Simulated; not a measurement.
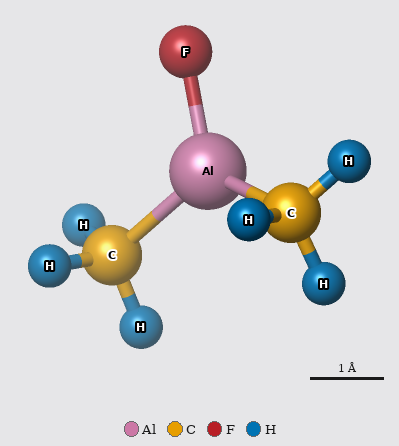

*The starting structure (ball-and-stick view, seen at a tilt). Sticks mark near contacts.*

Bond lengths as drawn: Al–C 1.96 Å, Al–F 1.68 Å and C–H 1.09 to 1.10 Å.

**Geometry relaxation of C2H6AlF**

System: C2H6AlF.
Method: RKS PBE0-D4/def2-TZVP.

Figures and captions count atoms from 1; the log counts them from 0 in places.

## The program's output
```
Functional definition: PBE0
  name "PBE0"
  cite "Adamo & Barone, J. Chem. Phys. 110, 6158 (1999) doi:10.1063/1.478522"
  cite "Perdew, Burke & Ernzerhof, Phys. Rev. Lett. 77, 3865 (1996) doi:10.1103/PhysRevLett.77.3865"
  parent pbe
  parameter a = 0.25
  parameter kappa = 0.804
  parameter beta = 0.06672455060314922
  exchange = (1 - a)*pbe_x(kappa = kappa, mu = beta*pi^2/3) + a*exact_x
  correlation = pbe_c(beta = beta)
1059 factors; their error is unknown
mean field evaluation 1: about -11469.7905 eV, gradient 7.7e1 eV
mean field evaluation 2: about -11464.2959 eV, gradient 9.1e1 eV
mean field evaluation 4: about -11481.9745 eV, gradient 4.6e0 eV
mean field evaluation 8: about -11482.0257 eV, gradient 4.0e-2 eV
mean field -11482.02572075 eV, -421.9566624410 hartree, gradient 3.2e-5 eV, S^2 0.000000; 0 other end points of the search recorded, 0 dependent functions left out
the calculation of the forces begins
reference -11482.02575333 eV, -421.9566636383 hartree; 20, 20 occupied and 146, 146 virtual orbitals, 1059 factors
relax step   1: F+E_penalty+E_count = -11482.14734601 eV  Δ(F+E_penalty+E_count) = +0.000e0 eV  max|allowed force component| = 1.193e0 eV/Å  Δτ_max = 0.0000 Å  (26 SCF iters, accepted)
these checks for a lower state are left out or cut short: starts, cluster_reference, orbital_swaps, neighbouring_geometries, increment
1059 factors; their error is unknown
mean field evaluation 16: about -11481.8299 eV, gradient 1.1e1 eV
mean field -11482.10244244 eV, -421.9594819111 hartree, gradient 1.0e-5 eV, S^2 0.000000; 0 other end points of the search recorded, 0 dependent functions left out
the calculation of the forces begins
reference -11482.10247522 eV, -421.9594831158 hartree; 20, 20 occupied and 146, 146 virtual orbitals, 1059 factors
relax step   2: F+E_penalty+E_count = -11482.22312746 eV  Δ(F+E_penalty+E_count) = -7.578e-2 eV  max|allowed force component| = 8.021e-1 eV/Å  Δτ_max = 0.1966 Å  (35 SCF iters, accepted)
these checks for a lower state are left out or cut short: starts, cluster_reference, orbital_swaps, neighbouring_geometries, increment
1059 factors; their error is unknown
mean field -11482.12777638 eV, -421.9604129162 hartree, gradient 8.9e-6 eV, S^2 0.000000; 0 other end points of the search recorded, 0 dependent functions left out
the calculation of the forces begins
reference -11482.12780915 eV, -421.9604141206 hartree; 20, 20 occupied and 146, 146 virtual orbitals, 1059 factors
relax step   3: F+E_penalty+E_count = -11482.24884659 eV  Δ(F+E_penalty+E_count) = -2.572e-2 eV  max|allowed force component| = 4.967e-1 eV/Å  Δτ_max = 0.0366 Å  (30 SCF iters, accepted)
these checks for a lower state are left out or cut short: starts, cluster_reference, orbital_swaps, neighbouring_geometries, increment
1059 factors; their error is unknown
mean field evaluation 32: about -11482.1224 eV, gradient 5.5e-3 eV
mean field -11482.13664030 eV, -421.9607386592 hartree, gradient 9.7e-6 eV, S^2 0.000000; 0 other end points of the search recorded, 0 dependent functions left out
the calculation of the forces begins
reference -11482.13667308 eV, -421.9607398639 hartree; 20, 20 occupied and 146, 146 virtual orbitals, 1059 factors
relax step   4: F+E_penalty+E_count = -11482.25802629 eV  Δ(F+E_penalty+E_count) = -9.180e-3 eV  max|allowed force component| = 1.714e-1 eV/Å  Δτ_max = 0.0212 Å  (30 SCF iters, accepted)
these checks for a lower state are left out or cut short: starts, cluster_reference, orbital_swaps, neighbouring_geometries, increment
1059 factors; their error is unknown
mean field -11482.13895897 eV, -421.9608238688 hartree, gradient 9.4e-6 eV, S^2 0.000000; 0 other end points of the search recorded, 0 dependent functions left out
the calculation of the forces begins
reference -11482.13899175 eV, -421.9608250736 hartree; 20, 20 occupied and 146, 146 virtual orbitals, 1059 factors
relax step   5: F+E_penalty+E_count = -11482.26045865 eV  Δ(F+E_penalty+E_count) = -2.432e-3 eV  max|allowed force component| = 3.700e-2 eV/Å  Δτ_max = 0.0178 Å  (30 SCF iters, accepted)
these checks for a lower state are left out or cut short: starts, cluster_reference, orbital_swaps, neighbouring_geometries, increment
1059 factors; their error is unknown
mean field -11482.13935169 eV, -421.9608383010 hartree, gradient 9.9e-6 eV, S^2 0.000000; 0 other end points of the search recorded, 0 dependent functions left out
the calculation of the forces begins
reference -11482.13938445 eV, -421.9608395050 hartree; 20, 20 occupied and 146, 146 virtual orbitals, 1059 factors
relax step   6: F+E_penalty+E_count = -11482.26080529 eV  Δ(F+E_penalty+E_count) = -3.466e-4 eV  max|allowed force component| = 6.350e-3 eV/Å  Δτ_max = 0.0147 Å  (30 SCF iters, accepted)
these checks for a lower state are left out or cut short: starts, cluster_reference, orbital_swaps, neighbouring_geometries, increment
1059 factors; their error is unknown
mean field -11482.13936631 eV, -421.9608388381 hartree, gradient 1.0e-5 eV, S^2 0.000000; 0 other end points of the search recorded, 0 dependent functions left out
the calculation of the forces begins
reference -11482.13939906 eV, -421.9608400420 hartree; 20, 20 occupied and 146, 146 virtual orbitals, 1059 factors
relax step   7: F+E_penalty+E_count = -11482.26081472 eV  Δ(F+E_penalty+E_count) = -9.429e-6 eV  max|allowed force component| = 4.538e-3 eV/Å  Δτ_max = 0.0034 Å  (29 SCF iters, accepted)
1059 factors; their error is unknown
mean field evaluation 64: about -11482.0912 eV, gradient 4.3e0 eV
```

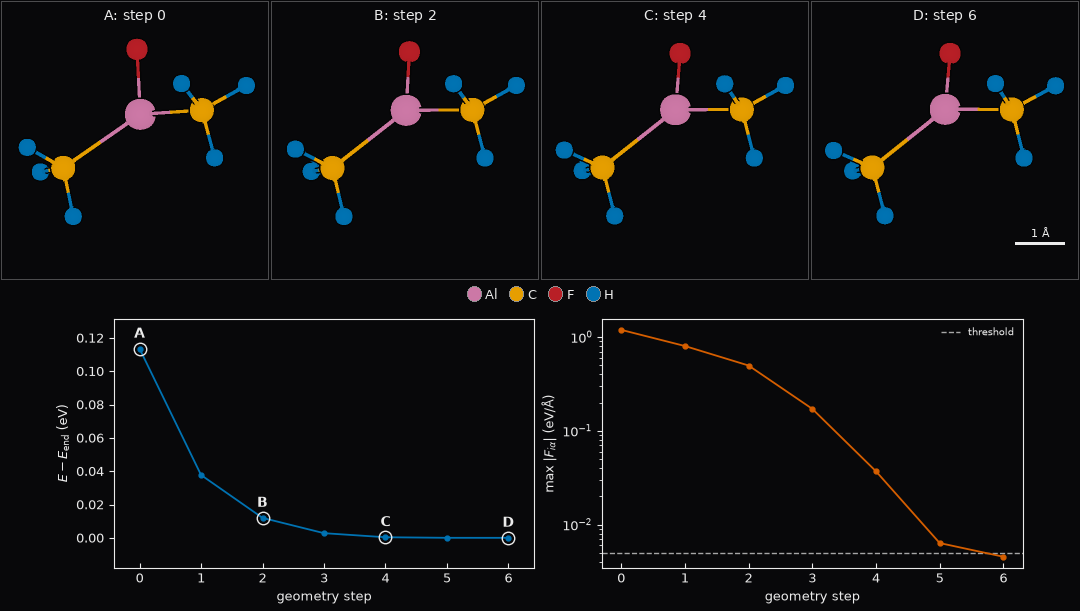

*Frames of the relaxation (ball-and-stick view, seen at a tilt) above the curves, on which the letters mark them (the first geometry is step 0 here and step 1 in the log).*

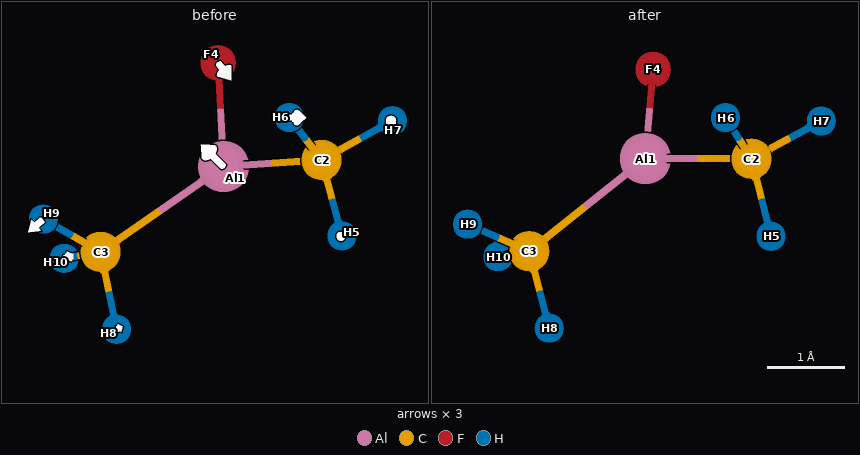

*Before (left) and after (right) the relaxation, at one scale (ball-and-stick view, seen at a tilt). The white arrows give the displacements, magnified 3 times.*

Al1 moves most after the best rigid fit: 0.20 Å. Largest moves by element: Al 0.20 Å, F 0.12 Å, H 0.10 Å, C 0.02 Å. Among the contacts that change: Al1–F4 1.679 → 1.659 Å, Al1–C2 1.956 → 1.943 Å. Among the angles that change: C2–Al1–C3 123.4° → 126.0°. After 6 geometry steps the energy has fallen by 0.113 eV. Largest force component: 1.2 eV/Å at the start, 0.0045 eV/Å at the end. (Atoms are counted from 1 in the order of the input.)

```
mean field -11482.13936631 eV, -421.9608388381 hartree, gradient 2.0e-5 eV, S^2 0.000000; 1 other end points of the search recorded, 0 dependent functions left out
the calculation of the forces begins
reference -11482.13939906 eV, -421.9608400420 hartree; 20, 20 occupied and 146, 146 virtual orbitals, 1059 factors
Total energy: -11482.26084748 eV, -421.9653031889 hartree
Atom 0 at    -0.298180    -0.540907     0.234583 Å, force     0.002750    -0.001164    -0.002171 eV/Å
Atom 1 at     1.369688    -0.615922     1.228251 Å, force    -0.003632     0.000905    -0.002748 eV/Å
Atom 2 at    -0.505401    -0.841355    -1.673743 Å, force     0.000971     0.001476     0.004538 eV/Å
Atom 3 at    -1.677239    -0.226164     1.100881 Å, force    -0.000610    -0.000310     0.000345 eV/Å
Atom 4 at     2.208180    -0.219892     0.648309 Å, force    -0.000305    -0.000532     0.001756 eV/Å
Atom 5 at     1.620364    -1.653646     1.475334 Å, force     0.000503     0.000660     0.000818 eV/Å
Atom 6 at     1.310579    -0.065867     2.170364 Å, force     0.001308    -0.000459    -0.000820 eV/Å
Atom 7 at     0.345890    -0.456708    -2.242527 Å, force    -0.001699    -0.000784    -0.000250 eV/Å
Atom 8 at    -0.567332    -1.914510    -1.886527 Å, force    -0.000578     0.000612    -0.000740 eV/Å
Atom 9 at    -1.417296    -0.383107    -2.063820 Å, force     0.001291    -0.000403    -0.000727 eV/Å
Dipole moment:     0.327648    -0.076013    -0.205714 e Å
```

## Trajectory as extended XYZ (Å, eV, eV/Å), 7 frames, from step=1 to step=7
```
10
Properties=species:S:1:pos:R:3:forces:R:3 step=1 energy=-11482.14735
Al   -0.2942   -0.3456    0.2167   -0.3331  -1.1926   0.3088
C     1.3672   -0.5992    1.2171    0.0367   0.4838  -0.0035
C    -0.4979   -0.8232   -1.6689   -0.0131   0.4769  -0.0833
F    -1.7041   -0.3435    1.1279    0.4232   0.3127  -0.2983
H     2.2413   -0.2408    0.6639   -0.0043  -0.0134   0.0299
H     1.5371   -1.6626    1.4185   -0.1525  -0.0262  -0.0940
H     1.3551   -0.0943    2.1879    0.0119  -0.0116  -0.0344
H     0.3467   -0.4802   -2.2750   -0.0265  -0.0152  -0.0073
H    -0.5487   -1.9112   -1.7870    0.0230  -0.0057   0.1788
H    -1.4133   -0.4173   -2.1099    0.0347  -0.0088   0.0035
10
Properties=species:S:1:pos:R:3:forces:R:3 step=2 energy=-11482.22313
Al   -0.2965   -0.5415    0.2334   -0.6438   0.4970   0.3781
C     1.3821   -0.5979    1.2348   -0.1627  -0.0221  -0.0954
C    -0.5078   -0.8249   -1.6897    0.0220   0.0005   0.1889
F    -1.7104   -0.2395    1.1237    0.8021  -0.2263  -0.5012
H     2.2390   -0.2175    0.6697   -0.0824  -0.0502  -0.0267
H     1.5785   -1.6548    1.4452    0.1379  -0.0351   0.0750
H     1.3467   -0.0759    2.1953   -0.0869  -0.0416  -0.0687
H     0.3388   -0.4577   -2.2784   -0.0063  -0.0414   0.0886
H    -0.5563   -1.9094   -1.8363   -0.0087  -0.0531  -0.1519
H    -1.4248   -0.3990   -2.1066    0.0287  -0.0276   0.1134
10
Properties=species:S:1:pos:R:3:forces:R:3 step=3 energy=-11482.24885
Al   -0.2954   -0.5051    0.2299   -0.4083   0.0495   0.2605
C     1.3761   -0.6037    1.2295   -0.0869   0.0495  -0.0519
C    -0.5050   -0.8297   -1.6815    0.0091   0.0612   0.0948
F    -1.7002   -0.2494    1.1179    0.4967  -0.0638  -0.3164
H     2.2304   -0.2207    0.6635   -0.0314  -0.0251  -0.0081
H     1.5838   -1.6577    1.4466    0.0450  -0.0075   0.0194
H     1.3357   -0.0790    2.1876   -0.0366  -0.0176  -0.0328
H     0.3411   -0.4596   -2.2680   -0.0040  -0.0219   0.0333
H    -0.5552   -1.9128   -1.8414    0.0014  -0.0131  -0.0482
H    -1.4222   -0.4005   -2.0930    0.0149  -0.0112   0.0493
10
Properties=species:S:1:pos:R:3:forces:R:3 step=4 energy=-11482.25803
Al   -0.2960   -0.5084    0.2306   -0.1486  -0.0755   0.1022
C     1.3712   -0.6102    1.2266   -0.0282   0.0227  -0.0108
C    -0.5038   -0.8355   -1.6751   -0.0024   0.0260   0.0276
F    -1.6862   -0.2370    1.1078    0.1714   0.0030  -0.1113
H     2.2187   -0.2190    0.6568    0.0002  -0.0070  -0.0006
H     1.5986   -1.6588    1.4532    0.0043   0.0204  -0.0044
H     1.3208   -0.0788    2.1798   -0.0045  -0.0019  -0.0054
H     0.3422   -0.4565   -2.2551    0.0009  -0.0070   0.0005
H    -0.5550   -1.9157   -1.8573    0.0043   0.0202  -0.0046
H    -1.4213   -0.3982   -2.0760    0.0025  -0.0009   0.0067
10
Properties=species:S:1:pos:R:3:forces:R:3 step=5 energy=-11482.26046
Al   -0.2973   -0.5260    0.2328   -0.0033  -0.0370   0.0052
C     1.3693   -0.6138    1.2265   -0.0017  -0.0174   0.0074
C    -0.5043   -0.8389   -1.6729   -0.0058  -0.0178   0.0003
F    -1.6779   -0.2249    1.1013   -0.0006   0.0139  -0.0009
H     2.2116   -0.2176    0.6528    0.0053   0.0008  -0.0014
H     1.6108   -1.6575    1.4615   -0.0006   0.0263  -0.0045
H     1.3126   -0.0753    2.1753    0.0024   0.0024   0.0019
H     0.3428   -0.4543   -2.2475    0.0032   0.0004  -0.0044
H    -0.5576   -1.9161   -1.8720    0.0020   0.0265  -0.0006
H    -1.4208   -0.3937   -2.0668   -0.0011   0.0020  -0.0031
10
Properties=species:S:1:pos:R:3:forces:R:3 step=6 energy=-11482.26080
Al   -0.2980   -0.5392    0.2343   -0.0054   0.0012   0.0034
C     1.3694   -0.6162    1.2279    0.0045   0.0033   0.0041
C    -0.5052   -0.8415   -1.6733   -0.0021   0.0024  -0.0060
F    -1.6771   -0.2228    1.1003    0.0063  -0.0015  -0.0037
H     2.2087   -0.2187    0.6501   -0.0034  -0.0018  -0.0005
H     1.6200   -1.6545    1.4726    0.0004   0.0001   0.0004
H     1.3103   -0.0686    2.1716   -0.0006  -0.0013  -0.0014
H     0.3442   -0.4552   -2.2438   -0.0009  -0.0016   0.0032
H    -0.5645   -1.9150   -1.8850   -0.0001   0.0002  -0.0007
H    -1.4186   -0.3862   -2.0636    0.0013  -0.0011   0.0012
10
Properties=species:S:1:pos:R:3:forces:R:3 step=7 energy=-11482.26081
Al   -0.2982   -0.5409    0.2346    0.0027  -0.0012  -0.0022
C     1.3697   -0.6159    1.2283   -0.0036   0.0009  -0.0027
C    -0.5054   -0.8414   -1.6737    0.0010   0.0015   0.0045
F    -1.6772   -0.2262    1.1009   -0.0006  -0.0003   0.0003
H     2.2082   -0.2199    0.6483   -0.0003  -0.0005   0.0018
H     1.6204   -1.6536    1.4753    0.0005   0.0007   0.0008
H     1.3106   -0.0659    2.1704    0.0013  -0.0005  -0.0008
H     0.3459   -0.4567   -2.2425   -0.0017  -0.0008  -0.0003
H    -0.5673   -1.9145   -1.8865   -0.0006   0.0006  -0.0007
H    -1.4173   -0.3831   -2.0638    0.0013  -0.0004  -0.0007
```

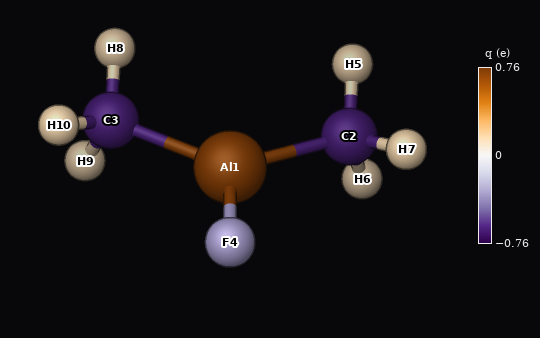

*Mulliken charges, as the colour of each atom (ball-and-stick view, seen at a tilt; atoms are numbered from 1 in the order of the input).*

By element: Al +0.72, C −0.62, F −0.36 and H +0.14 to +0.15 e.

The run was set up as follows.

## Input
```yaml
crystal:
  periodic: [false, false, false]
  atoms:
    - {symbol: Al, position_ang: [-0.294157, -0.345612, 0.216671]}
    - {symbol: C, position_ang: [1.367208, -0.599221, 1.217066]}
    - {symbol: C, position_ang: [-0.497870, -0.823244, -1.668890]}
    - {symbol: F, position_ang: [-1.704133, -0.343463, 1.127925]}
    - {symbol: H, position_ang: [2.241349, -0.240847, 0.663896]}
    - {symbol: H, position_ang: [1.537050, -1.662597, 1.418544]}
    - {symbol: H, position_ang: [1.355076, -0.094345, 2.187866]}
    - {symbol: H, position_ang: [0.346718, -0.480247, -2.275036]}
    - {symbol: H, position_ang: [-0.548654, -1.911187, -1.786988]}
    - {symbol: H, position_ang: [-1.413334, -0.417316, -2.109949]}
basis:
  gaussian: {orbitals: def2-TZVP}
hamiltonian: {xc: pbe0, dispersion: d4}
relax: {f_tol: 0.005, max_steps: 200}
```

Run as:
```bash
dft run in.yaml --threads 8 --pin off --events-out ev --progress --plain --max-ram 19148MiB
```

## Results in brief

```csv
quantity,value
outcome,converged
total energy,−11482.2608 eV
mean-field energy,−11482.1394 eV
dispersion energy,−0.1214 eV
SCF solution under orbital rotations,stable
largest force (length of the vector) at the end,0.005 eV/Å
dipole moment,1.89 D
hardware,"8 threads of Arm Neoverse V2, 23 GiB of memory available, shared host"
wall time,7 s (CPU time 46 s)
peak memory,0.66 GiB
```
